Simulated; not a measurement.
# Geometry relaxation, with input and output: C2H7Al (part 1 of 2)

System: C2H7Al.
Method: RKS PBE0-D4/def2-TZVP.

Figures and captions count atoms from 1; the log counts them from 0 in places.

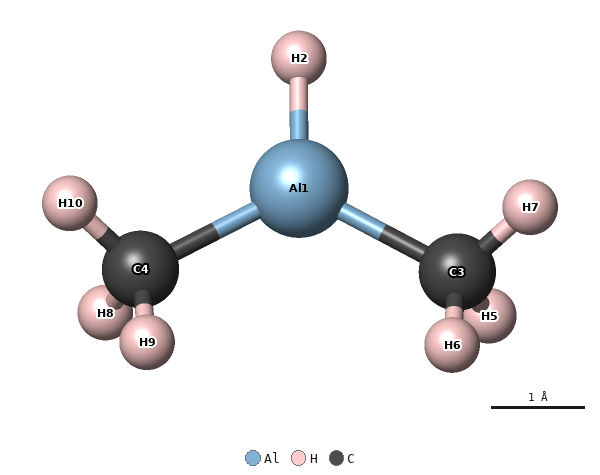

The input geometry (ball-and-stick view, seen at a tilt; atoms are numbered from 1 in the order of the input). Sticks mark near contacts. Bond lengths as drawn: Al–C 1.96 Å, Al–H 1.60 Å and C–H 1.09 to 1.10 Å.

## Input file
```yaml
crystal:
  periodic: [false, false, false]
  atoms:
    - {symbol: Al, position_ang: [0.613677, -0.421083, -0.705946]}
    - {symbol: H, position_ang: [1.823312, 0.419000, -1.323110]}
    - {symbol: C, position_ang: [0.971053, -1.599551, 0.815231]}
    - {symbol: C, position_ang: [-1.094932, -0.443849, -1.660136]}
    - {symbol: H, position_ang: [1.468160, -2.514713, 0.471927]}
    - {symbol: H, position_ang: [0.062736, -1.908014, 1.340486]}
    - {symbol: H, position_ang: [1.644091, -1.135990, 1.542591]}
    - {symbol: H, position_ang: [-1.033539, -1.117192, -2.523453]}
    - {symbol: H, position_ang: [-1.925980, -0.793813, -1.041297]}
    - {symbol: H, position_ang: [-1.356287, 0.542470, -2.054853]}
basis:
  gaussian: {orbitals: def2-TZVP}
hamiltonian: {xc: pbe0, dispersion: d4}
relax: {f_tol: 0.005, max_steps: 200}
```

Command:
```bash
dft run in.yaml --threads 8 --pin off --events-out ev --progress --plain --max-ram 19148MiB
```

## Output
```
Functional definition: PBE0
  name "PBE0"
  cite "Adamo & Barone, J. Chem. Phys. 110, 6158 (1999) doi:10.1063/1.478522"
  cite "Perdew, Burke & Ernzerhof, Phys. Rev. Lett. 77, 3865 (1996) doi:10.1103/PhysRevLett.77.3865"
  parent pbe
  parameter a = 0.25
  parameter kappa = 0.804
  parameter beta = 0.06672455060314922
  exchange = (1 - a)*pbe_x(kappa = kappa, mu = beta*pi^2/3) + a*exact_x
  correlation = pbe_c(beta = beta)
947 factors; their error is unknown
mean field evaluation 1: about -8769.1797 eV, gradient 7.0e1 eV
mean field evaluation 2: about -8764.9258 eV, gradient 7.5e1 eV
mean field evaluation 4: about -8780.2740 eV, gradient 1.1e0 eV
mean field evaluation 8: about -8780.2834 eV, gradient 2.7e-1 eV
mean field evaluation 16: about -8780.2835 eV, gradient 3.3e-5 eV
mean field -8780.28350948 eV, -322.6694674833 hartree, gradient 3.3e-5 eV, S^2 0.000000; 0 other end points of the search recorded, 0 dependent functions left out
the calculation of the forces begins
reference -8780.28354299 eV, -322.6694687148 hartree; 16, 16 occupied and 125, 125 virtual orbitals, 947 factors
relax step   1: F+E_penalty+E_count = -8780.39744033 eV  Δ(F+E_penalty+E_count) = +0.000e0 eV  max|allowed force component| = 2.716e-1 eV/Å  Δτ_max = 0.0000 Å  (24 SCF iters, accepted)
these checks for a lower state are left out or cut short: starts, cluster_reference, orbital_swaps, neighbouring_geometries, increment
947 factors; their error is unknown
mean field -8780.29177832 eV, -322.6697713578 hartree, gradient 5.9e-6 eV, S^2 0.000000; 0 other end points of the search recorded, 0 dependent functions left out
[... from here on the field's lines of each further geometry are left out, up to the last ...]
relax step   2: F+E_penalty+E_count = -8780.40569967 eV  Δ(F+E_penalty+E_count) = -8.259e-3 eV  max|allowed force component| = 9.712e-2 eV/Å  Δτ_max = 0.0653 Å  (27 SCF iters, accepted)
relax step   3: F+E_penalty+E_count = -8780.40705651 eV  Δ(F+E_penalty+E_count) = -1.357e-3 eV  max|allowed force component| = 1.535e-2 eV/Å  Δτ_max = 0.0116 Å  (28 SCF iters, accepted)
relax step   4: F+E_penalty+E_count = -8780.40725425 eV  Δ(F+E_penalty+E_count) = -1.977e-4 eV  max|allowed force component| = 2.428e-3 eV/Å  Δτ_max = 0.0137 Å  (27 SCF iters, accepted)
relax step   5: F+E_penalty+E_count = -8780.40730402 eV  Δ(F+E_penalty+E_count) = -4.977e-5 eV  max|allowed force component| = 6.895e-3 eV/Å  Δτ_max = 0.0101 Å  (29 SCF iters, accepted)
relax step   6: F+E_penalty+E_count = -8780.40735674 eV  Δ(F+E_penalty+E_count) = -5.272e-5 eV  max|allowed force component| = 8.951e-3 eV/Å  Δτ_max = 0.0130 Å  (28 SCF iters, accepted)
relax step   7: F+E_penalty+E_count = -8780.40745058 eV  Δ(F+E_penalty+E_count) = -9.384e-5 eV  max|allowed force component| = 2.925e-2 eV/Å  Δτ_max = 0.0382 Å  (27 SCF iters, accepted)
relax step   8: F+E_penalty+E_count = -8780.40754705 eV  Δ(F+E_penalty+E_count) = -9.648e-5 eV  max|allowed force component| = 2.911e-2 eV/Å  Δτ_max = 0.0087 Å  (29 SCF iters, accepted)
relax step   9: F+E_penalty+E_count = -8780.40748184 eV  Δ(F+E_penalty+E_count) = +6.521e-5 eV  max|allowed force component| = 4.747e-2 eV/Å  Δτ_max = 0.0358 Å  (27 SCF iters, rejected (line search))
relax step  10: F+E_penalty+E_count = -8780.40767640 eV  Δ(F+E_penalty+E_count) = -1.293e-4 eV  max|allowed force component| = 1.226e-2 eV/Å  Δτ_max = 0.0174 Å  (28 SCF iters, accepted)
relax step  11: F+E_penalty+E_count = -8780.40781233 eV  Δ(F+E_penalty+E_count) = -1.359e-4 eV  max|allowed force component| = 2.382e-2 eV/Å  Δτ_max = 0.0444 Å  (27 SCF iters, accepted)
relax step  12: F+E_penalty+E_count = -8780.40789275 eV  Δ(F+E_penalty+E_count) = -8.042e-5 eV  max|allowed force component| = 2.298e-2 eV/Å  Δτ_max = 0.0209 Å  (28 SCF iters, accepted)
relax step  13: F+E_penalty+E_count = -8780.40805180 eV  Δ(F+E_penalty+E_count) = -1.590e-4 eV  max|allowed force component| = 2.085e-2 eV/Å  Δτ_max = 0.0351 Å  (28 SCF iters, accepted)
relax step  14: F+E_penalty+E_count = -8780.40816764 eV  Δ(F+E_penalty+E_count) = -1.158e-4 eV  max|allowed force component| = 2.703e-2 eV/Å  Δτ_max = 0.0402 Å  (27 SCF iters, accepted)
relax step  15: F+E_penalty+E_count = -8780.40825098 eV  Δ(F+E_penalty+E_count) = -8.334e-5 eV  max|allowed force component| = 1.456e-2 eV/Å  Δτ_max = 0.0154 Å  (29 SCF iters, accepted)
relax step  16: F+E_penalty+E_count = -8780.40804479 eV  Δ(F+E_penalty+E_count) = +2.062e-4 eV  max|allowed force component| = 4.892e-2 eV/Å  Δτ_max = 0.0445 Å  (28 SCF iters, rejected (line search))
relax step  17: F+E_penalty+E_count = -8780.40830773 eV  Δ(F+E_penalty+E_count) = -5.675e-5 eV  max|allowed force component| = 9.927e-3 eV/Å  Δτ_max = 0.0222 Å  (28 SCF iters, accepted)
relax step  18: F+E_penalty+E_count = -8780.40836261 eV  Δ(F+E_penalty+E_count) = -5.488e-5 eV  max|allowed force component| = 2.282e-2 eV/Å  Δτ_max = 0.0508 Å  (28 SCF iters, accepted)
relax step  19: F+E_penalty+E_count = -8780.40839026 eV  Δ(F+E_penalty+E_count) = -2.765e-5 eV  max|allowed force component| = 3.884e-3 eV/Å  Δτ_max = 0.0108 Å  (29 SCF iters, accepted)
relax step  20: F+E_penalty+E_count = -8780.40840716 eV  Δ(F+E_penalty+E_count) = -1.691e-5 eV  max|allowed force component| = 7.087e-3 eV/Å  Δτ_max = 0.0162 Å  (29 SCF iters, accepted)
relax step  21: F+E_penalty+E_count = -8780.40841716 eV  Δ(F+E_penalty+E_count) = -1.000e-5 eV  max|allowed force component| = 1.465e-2 eV/Å  Δτ_max = 0.0325 Å  (27 SCF iters, accepted)
relax step  22: F+E_penalty+E_count = -8780.40842553 eV  Δ(F+E_penalty+E_count) = -8.367e-6 eV  max|allowed force component| = 6.367e-3 eV/Å  Δτ_max = 0.0044 Å  (21 SCF iters, accepted)
relax step  23: F+E_penalty+E_count = -8780.40842311 eV  Δ(F+E_penalty+E_count) = +2.425e-6 eV  max|allowed force component| = 7.170e-3 eV/Å  Δτ_max = 0.0031 Å  (20 SCF iters, rejected (line search))
relax step  24: F+E_penalty+E_count = -8780.40843244 eV  Δ(F+E_penalty+E_count) = -6.911e-6 eV  max|allowed force component| = 5.157e-4 eV/Å  Δτ_max = 0.0015 Å  (21 SCF iters, accepted)
the calculation of the forces begins
reference -8780.29471706 eV, -322.6698793544 hartree; 16, 16 occupied and 125, 125 virtual orbitals, 947 factors
relax step  25: F+E_penalty+E_count = -8780.40843485 eV  Δ(F+E_penalty+E_count) = -2.402e-6 eV  max|allowed force component| = 1.141e-3 eV/Å  Δτ_max = 0.0068 Å  (29 SCF iters, accepted)
947 factors; their error is unknown
mean field evaluation 192: about -8780.2947 eV, gradient 4.1e-2 eV
```

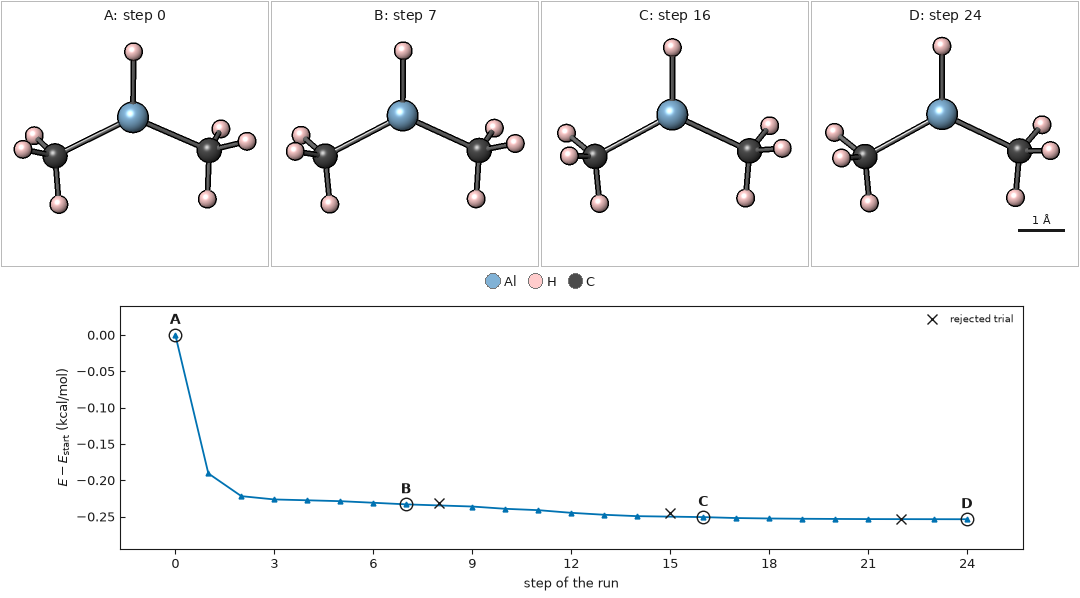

Frames of the relaxation (ball-and-stick view, seen at a tilt) above the curves, on which the letters mark them (the first geometry is step 0 here and step 1 in the log).

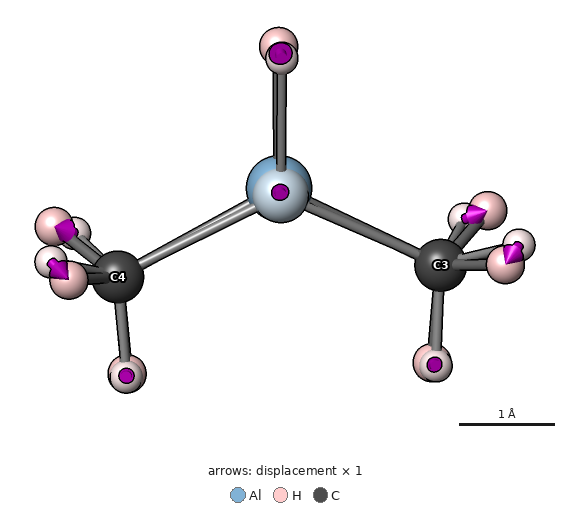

Start (faint) and end (solid) with the displacements as pink arrows, at true length (ball-and-stick view, seen at a tilt). The two geometries are laid on each other by the best rigid fit. After 24 geometry steps the energy has fallen by 0.25 kcal/mol. The largest force component goes from 0.27 to 0.0011 eV/Å. The line search rejected the trial steps at points 8, 15, 22 (counted from 0) and went back. The largest move after the best rigid fit is that of H2, 0.34 Å. Largest moves by element: H 0.34 Å, Al 0.20 Å, C 0.02 Å. (Atoms are counted from 1 in the order of the input.)

```
mean field -8780.29468300 eV, -322.6698781027 hartree, gradient 1.6e-5 eV, S^2 0.000000; 1 other end points of the search recorded, 0 dependent functions left out
the calculation of the forces begins
reference -8780.29471706 eV, -322.6698793544 hartree; 16, 16 occupied and 125, 125 virtual orbitals, 947 factors
Total energy: -8780.40846891 eV, -322.6740596577 hartree
Atom 0 at     0.652675    -0.582873    -0.813984 Å, force     0.000233    -0.000413    -0.000389 eV/Å
Atom 1 at     1.892139     0.139947    -1.511033 Å, force    -0.000648    -0.000302     0.000402 eV/Å
Atom 2 at     0.964942    -1.586234     0.833298 Å, force     0.001046    -0.000054    -0.000031 eV/Å
Atom 3 at    -1.107021    -0.426954    -1.648816 Å, force     0.000281     0.000360    -0.000937 eV/Å
Atom 4 at     1.692487    -2.388362     0.665368 Å, force    -0.000837     0.000869     0.000093 eV/Å
Atom 5 at     0.059767    -2.037281     1.246874 Å, force     0.000403     0.000241     0.000032 eV/Å
Atom 6 at     1.401438    -0.941138     1.603973 Å, force    -0.000644    -0.000561    -0.000389 eV/Å
Atom 7 at    -1.089831    -0.835224    -2.665668 Å, force     0.000048     0.000377     0.001141 eV/Å
Atom 8 at    -1.898211    -0.939485    -1.096404 Å, force     0.000177     0.000357    -0.000231 eV/Å
Atom 9 at    -1.396095     0.624870    -1.752169 Å, force    -0.000058    -0.000874     0.000309 eV/Å
Dipole moment:    -0.108928    -0.063478     0.061280 e Å
```

## Trajectory as extended XYZ (Å, eV, eV/Å), 25 frames, from step=1 to step=25
```
10
Properties=species:S:1:pos:R:3:forces:R:3 step=1 energy=-8780.39744
Al    0.6137   -0.4211   -0.7059    0.0953  -0.2716  -0.2055
H     1.8233    0.4190   -1.3231   -0.0424   0.0691   0.0676
C     0.9711   -1.5996    0.8152   -0.0800   0.1190   0.0767
C    -1.0949   -0.4438   -1.6601   -0.0404   0.0981   0.1242
H     1.4682   -2.5147    0.4719    0.0084   0.0176  -0.0421
H     0.0627   -1.9080    1.3405    0.0121  -0.0020  -0.0022
H     1.6441   -1.1360    1.5426    0.0088  -0.0197   0.0072
H    -1.0335   -1.1172   -2.5235    0.0460  -0.0039   0.0033
H    -1.9260   -0.7938   -1.0413    0.0040   0.0018  -0.0118
H    -1.3563    0.5425   -2.0549   -0.0118  -0.0084  -0.0175
10
Properties=species:S:1:pos:R:3:forces:R:3 step=2 energy=-8780.40570
Al    0.6340   -0.4691   -0.7453   -0.0343   0.0971   0.0742
H     1.8192    0.4432   -1.3084   -0.0219  -0.0452  -0.0028
C     0.9694   -1.5994    0.8158   -0.0110   0.0120  -0.0310
C    -1.0958   -0.4440   -1.6587    0.0288  -0.0097   0.0169
H     1.4712   -2.5171    0.4859    0.0150  -0.0351   0.0287
H     0.0576   -1.9027    1.3375    0.0047   0.0026  -0.0268
H     1.6380   -1.1263    1.5413    0.0004   0.0052  -0.0295
H    -1.0458   -1.1109   -2.5279   -0.0352  -0.0072  -0.0316
H    -1.9226   -0.7934   -1.0341    0.0256  -0.0093  -0.0017
H    -1.3529    0.5469   -2.0447    0.0279  -0.0104   0.0035
10
Properties=species:S:1:pos:R:3:forces:R:3 step=3 energy=-8780.40706
Al    0.6304   -0.4606   -0.7383   -0.0052   0.0017   0.0053
H     1.8193    0.4363   -1.3117   -0.0087  -0.0055   0.0046
C     0.9694   -1.5996    0.8143   -0.0101   0.0122  -0.0109
C    -1.0945   -0.4450   -1.6586    0.0116   0.0003   0.0153
H     1.4736   -2.5178    0.4882    0.0044  -0.0066   0.0090
H     0.0567   -1.9034    1.3336    0.0019   0.0003  -0.0076
H     1.6359   -1.1240    1.5396    0.0017   0.0010  -0.0062
H    -1.0474   -1.1094   -2.5304   -0.0093   0.0010  -0.0075
H    -1.9198   -0.7962   -1.0336    0.0073  -0.0028  -0.0012
H    -1.3511    0.5470   -2.0416    0.0063  -0.0016  -0.0007
10
Properties=species:S:1:pos:R:3:forces:R:3 step=4 energy=-8780.40725
Al    0.6320   -0.4667   -0.7425    0.0024   0.0012  -0.0016
H     1.8205    0.4292   -1.3160   -0.0001  -0.0008  -0.0003
C     0.9692   -1.5998    0.8132    0.0009  -0.0022   0.0020
C    -1.0938   -0.4457   -1.6585   -0.0023  -0.0003  -0.0019
H     1.4824   -2.5172    0.4986    0.0005   0.0010   0.0012
H     0.0548   -1.9060    1.3278   -0.0013  -0.0006  -0.0006
H     1.6275   -1.1151    1.5401   -0.0008   0.0012  -0.0009
H    -1.0539   -1.1003   -2.5382   -0.0004   0.0016   0.0000
H    -1.9163   -0.8018   -1.0329   -0.0001  -0.0013   0.0009
H    -1.3502    0.5507   -2.0301    0.0011   0.0002   0.0013
10
Properties=species:S:1:pos:R:3:forces:R:3 step=5 energy=-8780.40730
Al    0.6335   -0.4710   -0.7458    0.0025  -0.0002  -0.0023
H     1.8225    0.4229   -1.3207    0.0022  -0.0005  -0.0021
C     0.9692   -1.6000    0.8131    0.0045  -0.0057   0.0059
C    -1.0937   -0.4459   -1.6585   -0.0062   0.0002  -0.0069
H     1.4894   -2.5158    0.5058   -0.0011   0.0052  -0.0016
H     0.0535   -1.9089    1.3238   -0.0007  -0.0003   0.0009
H     1.6207   -1.1085    1.5417   -0.0023  -0.0003   0.0002
H    -1.0576   -1.0929   -2.5439    0.0032   0.0027   0.0036
H    -1.9144   -0.8064   -1.0329   -0.0011  -0.0001   0.0004
H    -1.3507    0.5538   -2.0211   -0.0010  -0.0010   0.0019
10
Properties=species:S:1:pos:R:3:forces:R:3 step=6 energy=-8780.40736
Al    0.6350   -0.4762   -0.7494    0.0019  -0.0014  -0.0023
H     1.8258    0.4127   -1.3282    0.0033  -0.0007  -0.0031
C     0.9691   -1.5998    0.8136    0.0057  -0.0061   0.0084
C    -1.0942   -0.4456   -1.6584   -0.0082   0.0016  -0.0083
H     1.4988   -2.5128    0.5139   -0.0028   0.0090  -0.0024
H     0.0522   -1.9135    1.3193    0.0017  -0.0003   0.0011
H     1.6118   -1.1003    1.5449   -0.0046  -0.0030  -0.0014
H    -1.0608   -1.0829   -2.5510    0.0050   0.0046   0.0069
H    -1.9127   -0.8126   -1.0338   -0.0006   0.0010  -0.0016
H    -1.3525    0.5581   -2.0095   -0.0013  -0.0048   0.0026
10
Properties=species:S:1:pos:R:3:forces:R:3 step=7 energy=-8780.40745
Al    0.6383   -0.4893   -0.7583    0.0010  -0.0031  -0.0022
H     1.8353    0.3829   -1.3501    0.0025  -0.0024  -0.0032
C     0.9685   -1.5989    0.8159    0.0190  -0.0109   0.0192
C    -1.0959   -0.4439   -1.6575   -0.0158   0.0084  -0.0225
H     1.5243   -2.5024    0.5333   -0.0152   0.0293   0.0029
H     0.0492   -1.9271    1.3083    0.0135   0.0014  -0.0016
H     1.5877   -1.0789    1.5546   -0.0187  -0.0172  -0.0172
H    -1.0667   -1.0552   -2.5689    0.0052   0.0177   0.0269
H    -1.9096   -0.8295   -1.0372    0.0056   0.0057  -0.0108
H    -1.3588    0.5696   -1.9788    0.0027  -0.0288   0.0086
```

Run time: the PBE0-D4/def2-TZVP relaxation behind this (10 atoms in its input) needed 14 s (wall time) on 8 threads of Intel Xeon Platinum 8375C. The host was shared with other jobs. The program was a development build.
